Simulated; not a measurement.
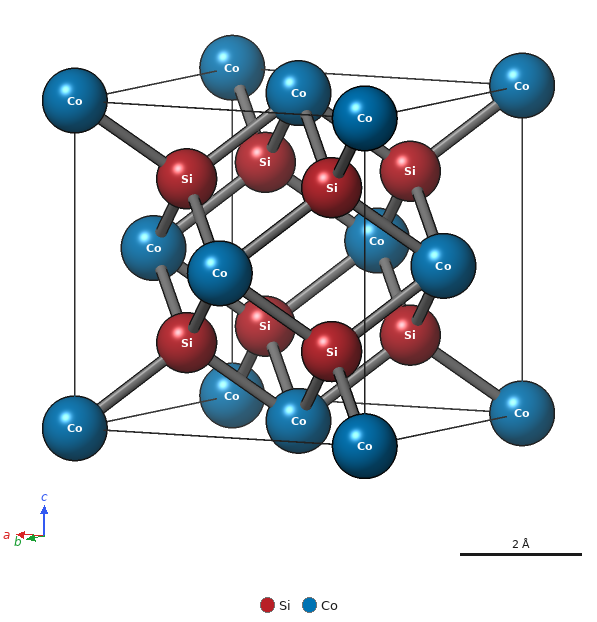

**Figure 1.** The structure as given in the input (ball-and-stick view of the cell 4 times as large as that of the calculation, set on its symmetry axes, seen at an oblique angle). Near neighbours in the crystal (not all of them lie inside the picture): Si has 4 Co at 2.37 Å; Co has 8 Si at 2.37 Å.

**CoSi2: geometry relaxation (part 1 of 2)**

System: CoSi2 (Fm-3m, 3 atoms in the cell).
Method: DFT PBE, scalar-relativistic, plane waves, PAW, no spin polarisation.

The structure was made by swapping elements on the sites of another compound; it need not be a known phase. It belongs to a series of runs on one base structure; here: Ni -> Co on all its sites, cell and atoms relaxed.

## Input
```yaml
crystal:
  lattice:
    - [0.0, 2.7337397361, 2.7337397361]
    - [2.7337397361, 0.0, 2.7337397361]
    - [2.7337397361, 2.7337397361, 0.0]
  atoms:
    - { symbol: Si, position: [0.25, 0.25, 0.25] }
    - { symbol: Si, position: [0.75, 0.75, 0.75] }
    - { symbol: Co, position: [0.0, 0.0, 0.0] }
basis:
  ecutwfc: 420
kpoints:
  mp_grid: { grid: [6, 6, 6] }
hamiltonian:
  xc: pbe
scf:
  occupations: { method: gaussian, width: 0.1 }
output:
  forces: true
  stress: true
  eigenvalues: true
relax:
  adjacent_minimum: "off"
  f_tol: 0.05
  max_steps: 60
  cell: { stress_tol: 0.5 }
```

Hardware: 1 thread of Intel Xeon (Sapphire Rapids), 32 GiB of memory available, shared host.

Command:
```bash
dft run input.yaml --threads 1 --pin off --max-ram 2560MiB --backend cpu --events-out ev --progress --plain --runs-dir out
```

## What the program printed
```
Engine: dft, x86_64-unknown-linux-gnu
Pseudopotentials: kind: paw
Pseudopotential: Si, paw, valence charge 4, recommended cutoff 420 eV (normal), Si.paw
Pseudopotential: Co, paw, valence charge 17, recommended cutoff 420 eV (normal), Co.paw
Functional definition: PBE
  parameter kappa = 0.804
  parameter beta = 0.06672455060314922
  exchange = pbe_x(kappa = kappa, mu = beta*pi^2/3)
  correlation = pbe_c(beta = beta)
Crystal: 3 atoms, lattice volume = 40.860 Å³
Basis set: ecut = 420 eV, 821 PW (Γ), exchange–correlation on 54×54×54 points (8 copies of the dense FFT grid, shifted against one another)
Bands: 17, of which v1, the nominal top of the filled ones, is band 13 counted from 1 (12 counted from 0)
Symmetry: 48 space group operations
Space group: Fm-3m (ITA 225), of the structure as read, at distance tolerance 3.4e-5 Å
k-points: 16 of 216
Non-local potential: Si, projectors of the file, l = 0: 2, l = 1: 2, l = 2: 2
Non-local potential: Co, projectors of the file, l = 0: 3, l = 1: 2, l = 2: 3, l = 3: 1
PAW form: soft (Blöchl's): semilocal exchange-correlation on the pseudo side does not see the compensation charge
PAW one-centre angular grid: Si, 110 points (default); XC on 64 Gauss nodes
PAW one-centre angular grid: Co, 590 points (default); XC on 64 Gauss nodes
Initial density: superposition of atomic densities (neutral atoms: chi_scale 0, normalization atom), corrected by the library's trained network
Initial wavefunctions: pseudopotential atomic-orbital guess
Functional: x = pbe(κ = 0.804, μ = 0.2195149727645171), c = pbe(β = 0.06672455060314922)
SCF iter   1: F=—  HF=-6399.098416 eV  |F-HF|=—  |Δ(HF+E_count)|=         —  Δρ=2.87e-3  dr2=3.67e-3  ethr=1.77e-3  ⟨swp⟩=5.1  Hψ=1384  notcnv=0
preconditioner: auto → none  [insulator: Δε(μ)=0.331 eV  Ē_g=7.714 eV  σ=0.100 eV  W_gap=0.56  n_scr=14 (ndim 8)  ℏωp=24.0 eV  f_vac=0.005  D(μ)=1.86/eV (n_scr^D=14)  ε∞_Penn≈10.6]
SCF iter   2: F=—  HF=-6399.098898 eV  |F-HF|=—  |Δ(HF+E_count)|=   4.83e-4  Δρ=1.94e-3  dr2=1.44e-3  ethr=1.47e-5  ⟨swp⟩=2.1  Hψ=485  notcnv=0
SCF iter   3: F=—  HF=-6399.099055 eV  |F-HF|=—  |Δ(HF+E_count)|=   1.57e-4  Δρ=1.09e-3  dr2=2.79e-4  ethr=5.74e-6  ⟨swp⟩=2.2  Hψ=369  notcnv=0
SCF iter   4: F=—  HF=-6399.099037 eV  |F-HF|=—  |Δ(HF+E_count)|=   1.88e-5  Δρ=3.75e-4  dr2=3.75e-5  ethr=1.12e-6  ⟨swp⟩=1.1  Hψ=278  notcnv=0
SCF iter   5: F=—  HF=-6399.099049 eV  |F-HF|=—  |Δ(HF+E_count)|=   1.26e-5  Δρ=1.50e-4  dr2=5.89e-6  ethr=1.50e-7  ⟨swp⟩=2.3  Hψ=381  notcnv=0
SCF iter   6: F=—  HF=-6399.099049 eV  |F-HF|=—  |Δ(HF+E_count)|=   3.96e-7  Δρ=6.31e-5  dr2=1.01e-6  ethr=2.36e-8  ⟨swp⟩=1.0  Hψ=267  notcnv=0
SCF iter   7: F=-6399.099049 eV  HF=-6399.099049 eV  |F-HF|=1.46e-8  |Δ(HF+E_count)|=   8.40e-8  Δρ=7.58e-6  dr2=1.68e-8  ethr=4.00e-10  ⟨swp⟩=4.2  Hψ=1060  notcnv=0
SCF 1 converged in 7 iterations: F = -6399.099049 eV  dr2 = 1.68e-8
  greatest PAW one-centre occupation: 1.000 electrons in one spin orbital (limit 2), on the Co atom at site 2 (counted from 0), in its partial waves of l = 0
relax step   1: F+E_penalty+E_count = -6399.09904869 eV  Δ(F+E_penalty+E_count) = +0.000e0 eV  max|allowed force component| = 1.696e-17 eV/Å  Δτ_max = 0.0000 Å  P = -9.094 GPa  Ω = 40.860 Å³  (7 SCF iters, dr2 threshold 1.00e-7 eV, accepted)
Crystal: 3 atoms, lattice volume = 39.412 Å³
Basis set: ecut = 420 eV, 749 PW (Γ), exchange–correlation on 54×54×54 points (8 copies of the dense FFT grid, shifted against one another)
Initial density: handed on by an earlier stage of this run
Initial wavefunctions: those handed on with the density
iter 1 solved again at ethr=1.19e-5 eV; its pass at ethr=3.10e-3 eV (dr2=2.97e-3 eV) is discarded
SCF iter   1: F=—  HF=-6399.160420 eV  |F-HF|=—  |Δ(HF+E_count)|=         —  Δρ=2.78e-3  dr2=3.05e-3  ethr=1.19e-5  ⟨swp⟩=1.1  Hψ=1569  notcnv=0
preconditioner: auto → none  [insulator: Δε(μ)=0.360 eV  Ē_g=7.978 eV  σ=0.100 eV  W_gap=0.59  n_scr=14 (ndim 8)  ℏωp=24.4 eV  f_vac=0.000  D(μ)=1.80/eV (n_scr^D=14)  ε∞_Penn≈10.3]
SCF iter   2: F=—  HF=-6399.159618 eV  |F-HF|=—  |Δ(HF+E_count)|=   8.02e-4  Δρ=1.27e-3  dr2=7.21e-4  ethr=1.19e-5  ⟨swp⟩=2.0  Hψ=404  notcnv=0
SCF iter   3: F=—  HF=-6399.159497 eV  |F-HF|=—  |Δ(HF+E_count)|=   1.21e-4  Δρ=2.89e-4  dr2=3.40e-5  ethr=2.89e-6  ⟨swp⟩=1.1  Hψ=281  notcnv=0
SCF iter   4: F=—  HF=-6399.159505 eV  |F-HF|=—  |Δ(HF+E_count)|=   7.87e-6  Δρ=9.78e-5  dr2=1.87e-6  ethr=1.36e-7  ⟨swp⟩=2.6  Hψ=440  notcnv=0
iter 5 did not close the SCF: its close was put off for the readings that it lacked (scf_convergence_deferred on its scf_iter line)
SCF iter   5: F=-6399.159505 eV  HF=-6399.159505 eV  |F-HF|=2.43e-9  |Δ(HF+E_count)|=   2.10e-7  Δρ=4.75e-6  dr2=4.33e-9  ethr=7.49e-9  ⟨swp⟩=2.2  Hψ=412  notcnv=0
SCF iter   6: F=-6399.159505 eV  HF=-6399.159505 eV  |F-HF|=5.28e-11  |Δ(HF+E_count)|=  6.61e-10  Δρ=7.28e-7  dr2=4.42e-11  ethr=1.73e-11  ⟨swp⟩=1.8  Hψ=797  notcnv=0
SCF 2 converged in 6 iterations: F = -6399.159505 eV  dr2 = 4.42e-11
relax step   2: F+E_penalty+E_count = -6399.15950508 eV  Δ(F+E_penalty+E_count) = -6.046e-2 eV  max|allowed force component| = 1.434e-16 eV/Å  Δτ_max = 0.0000 Å  P = -3.909 GPa  Ω = 39.412 Å³  energy of the carried Pulay correction = +5.863e-4 eV  (6 SCF iters, dr2 threshold 3.00e-7 eV, accepted)
Crystal: 3 atoms, lattice volume = 38.386 Å³
iter 1 solved again at ethr=6.11e-6 eV; its pass at ethr=3.10e-3 eV (dr2=1.53e-3 eV) is discarded
SCF iter   1: F=—  HF=-6399.171449 eV  |F-HF|=—  |Δ(HF+E_count)|=         —  Δρ=2.03e-3  dr2=1.57e-3  ethr=6.11e-6  ⟨swp⟩=1.0  Hψ=1561  notcnv=0
preconditioner: auto → none  [insulator: Δε(μ)=0.363 eV  Ē_g=8.163 eV  σ=0.100 eV  W_gap=0.56  n_scr=14 (ndim 8)  ℏωp=24.7 eV  f_vac=0.000  D(μ)=1.72/eV (n_scr^D=14)  ε∞_Penn≈10.2]
SCF iter   2: F=—  HF=-6399.171056 eV  |F-HF|=—  |Δ(HF+E_count)|=   3.93e-4  Δρ=9.32e-4  dr2=3.61e-4  ethr=6.11e-6  ⟨swp⟩=2.0  Hψ=403  notcnv=0
SCF iter   3: F=—  HF=-6399.170998 eV  |F-HF|=—  |Δ(HF+E_count)|=   5.85e-5  Δρ=1.92e-4  dr2=1.43e-5  ethr=1.45e-6  ⟨swp⟩=2.0  Hψ=403  notcnv=0
SCF iter   4: F=—  HF=-6399.170981 eV  |F-HF|=—  |Δ(HF+E_count)|=   1.63e-5  Δρ=7.42e-5  dr2=1.03e-6  ethr=5.71e-8  ⟨swp⟩=2.8  Hψ=493  notcnv=0
iter 5 did not close the SCF: its close was put off for the readings that it lacked (scf_convergence_deferred on its scf_iter line)
SCF iter   5: F=-6399.170981 eV  HF=-6399.170981 eV  |F-HF|=8.20e-10  |Δ(HF+E_count)|=   1.01e-7  Δρ=3.15e-6  dr2=1.09e-9  ethr=4.13e-9  ⟨swp⟩=2.5  Hψ=431  notcnv=0
SCF iter   6: F=-6399.170981 eV  HF=-6399.170981 eV  |F-HF|=1.46e-11  |Δ(HF+E_count)|=  2.36e-10  Δρ=3.35e-7  dr2=1.50e-11  ethr=4.37e-12  ⟨swp⟩=1.2  Hψ=809  notcnv=0
SCF 3 converged in 6 iterations: F = -6399.170981 eV  dr2 = 1.50e-11
relax step   3: F+E_penalty+E_count = -6399.17098150 eV  Δ(F+E_penalty+E_count) = -1.148e-2 eV  max|allowed force component| = 1.141e-16 eV/Å  Δτ_max = 0.0000 Å  P = +0.572 GPa  Ω = 38.386 Å³  energy of the carried Pulay correction = +1.015e-3 eV  (6 SCF iters, dr2 threshold 3.00e-7 eV, accepted)
Crystal: 3 atoms, lattice volume = 38.514 Å³
iter 1 solved again at ethr=1.01e-7 eV; its pass at ethr=3.10e-3 eV (dr2=2.52e-5 eV) is discarded
SCF iter   1: F=—  HF=-6399.171160 eV  |F-HF|=—  |Δ(HF+E_count)|=         —  Δρ=2.57e-4  dr2=2.52e-5  ethr=1.01e-7  ⟨swp⟩=2.0  Hψ=1524  notcnv=0
preconditioner: auto → none  [insulator: Δε(μ)=0.363 eV  Ē_g=8.134 eV  σ=0.100 eV  W_gap=0.56  n_scr=14 (ndim 8)  ℏωp=24.7 eV  f_vac=0.000  D(μ)=1.73/eV (n_scr^D=14)  ε∞_Penn≈10.2]
SCF iter   2: F=—  HF=-6399.171146 eV  |F-HF|=—  |Δ(HF+E_count)|=   1.36e-5  Δρ=1.23e-4  dr2=6.06e-6  ethr=1.01e-7  ⟨swp⟩=2.0  Hψ=450  notcnv=0
iter 3 did not close the SCF: its close was put off for the readings that it lacked (scf_convergence_deferred on its scf_iter line)
SCF iter   3: F=-6399.171145 eV  HF=-6399.171145 eV  |F-HF|=1.62e-8  |Δ(HF+E_count)|=   8.50e-7  Δρ=2.37e-5  dr2=2.27e-7  ethr=2.42e-8  ⟨swp⟩=2.0  Hψ=403  notcnv=0
iter 4 did not close the SCF: its close was put off for the readings that it lacked (scf_convergence_deferred on its scf_iter line)
SCF iter   4: F=-6399.171145 eV  HF=-6399.171145 eV  |F-HF|=6.59e-9  |Δ(HF+E_count)|=   5.35e-8  Δρ=9.59e-6  dr2=1.79e-8  ethr=9.09e-10  ⟨swp⟩=2.5  Hψ=472  notcnv=0
iter 5 did not close the SCF: its close was put off for the readings that it lacked (scf_convergence_deferred on its scf_iter line)
SCF iter   5: F=-6399.171145 eV  HF=-6399.171145 eV  |F-HF|=4.55e-12  |Δ(HF+E_count)|=  7.90e-10  Δρ=1.53e-7  dr2=8.18e-12  ethr=7.18e-11  ⟨swp⟩=2.2  Hψ=444  notcnv=0
SCF iter   6: F=-6399.171145 eV  HF=-6399.171145 eV  |F-HF|=9.09e-13  |Δ(HF+E_count)|=  9.09e-12  Δρ=2.23e-8  dr2=1.29e-13  ethr=1.00e-12  ⟨swp⟩=1.0  Hψ=613  notcnv=0
SCF 4 converged in 6 iterations: F = -6399.171145 eV  dr2 = 1.29e-13
relax step   4: F+E_penalty+E_count = -6399.17114535 eV  Δ(F+E_penalty+E_count) = -1.639e-4 eV  max|allowed force component| = 1.542e-16 eV/Å  Δτ_max = 0.0000 Å  P = -0.025 GPa  Ω = 38.514 Å³  energy of the carried Pulay correction = +9.605e-4 eV  (6 SCF iters, dr2 threshold 3.00e-7 eV, accepted)
Initial wavefunctions: pseudopotential atomic-orbital guess (no wavefunctions were taken with the density)
iter 1 solved again at ethr=8.75e-7 eV; its pass at ethr=3.10e-3 eV (dr2=2.19e-4 eV) is discarded
SCF iter   1: F=—  HF=-6399.170371 eV  |F-HF|=—  |Δ(HF+E_count)|=         —  Δρ=2.09e-4  dr2=2.19e-6  ethr=8.75e-7  ⟨swp⟩=2.9  Hψ=2070  notcnv=0
preconditioner: auto → none  [insulator: Δε(μ)=0.363 eV  Ē_g=8.135 eV  σ=0.100 eV  W_gap=0.56  n_scr=14 (ndim 8)  ℏωp=24.7 eV  f_vac=0.000  D(μ)=1.73/eV (n_scr^D=14)  ε∞_Penn≈10.2]
SCF iter   2: F=—  HF=-6399.170360 eV  |F-HF|=—  |Δ(HF+E_count)|=   1.07e-5  Δρ=9.66e-5  dr2=4.26e-7  ethr=8.77e-9  ⟨swp⟩=1.3  Hψ=283  notcnv=0
SCF iter   3: F=—  HF=-6399.170360 eV  |F-HF|=—  |Δ(HF+E_count)|=   5.27e-8  Δρ=5.99e-6  dr2=6.79e-9  ethr=1.70e-9  ⟨swp⟩=2.0  Hψ=303  notcnv=0
iter 4 did not close the SCF: its close was put off for the readings that it lacked (scf_convergence_deferred on its scf_iter line)
SCF iter   4: F=-6399.170360 eV  HF=-6399.170360 eV  |F-HF|=6.09e-11  |Δ(HF+E_count)|=  4.67e-10  Δρ=7.42e-7  dr2=8.43e-11  ethr=2.72e-11  ⟨swp⟩=2.2  Hψ=395  notcnv=0
iter 5 did not close the SCF: its close was put off for the readings that it lacked (scf_convergence_deferred on its scf_iter line)
SCF iter   5: F=-6399.170360 eV  HF=-6399.170360 eV  |F-HF|=7.28e-12  |Δ(HF+E_count)|=  7.55e-11  Δρ=2.06e-7  dr2=1.12e-11  ethr=1.00e-12  ⟨swp⟩=1.9  Hψ=338  notcnv=0
SCF iter   6: F=-6399.170360 eV  HF=-6399.170360 eV  |F-HF|=1.82e-12  |Δ(HF+E_count)|=  9.09e-13  Δρ=1.62e-8  dr2=4.98e-14  ethr=1.00e-12  ⟨swp⟩=1.6  Hψ=690  notcnv=0
SCF 5 converged in 6 iterations: F = -6399.170360 eV  dr2 = 4.98e-14
relax step   5: F+E_penalty+E_count = -6399.17036014 eV  Δ(F+E_penalty+E_count) = +7.852e-4 eV  max|allowed force component| = 1.758e-16 eV/Å  Δτ_max = 0.0000 Å  P = -0.049 GPa  Ω = 38.514 Å³  stress off target by 4.88e-2 GPa  SCF on the basis re-selected at this cell (its energy is not comparable with the rows above)  (6 SCF iters)
```

The PBE cell relaxation behind this (3 atoms in its input) took 4 s of wall time on one thread of Intel Xeon Platinum 8488C (Sapphire Rapids). The machine was shared, and the program was a development build.
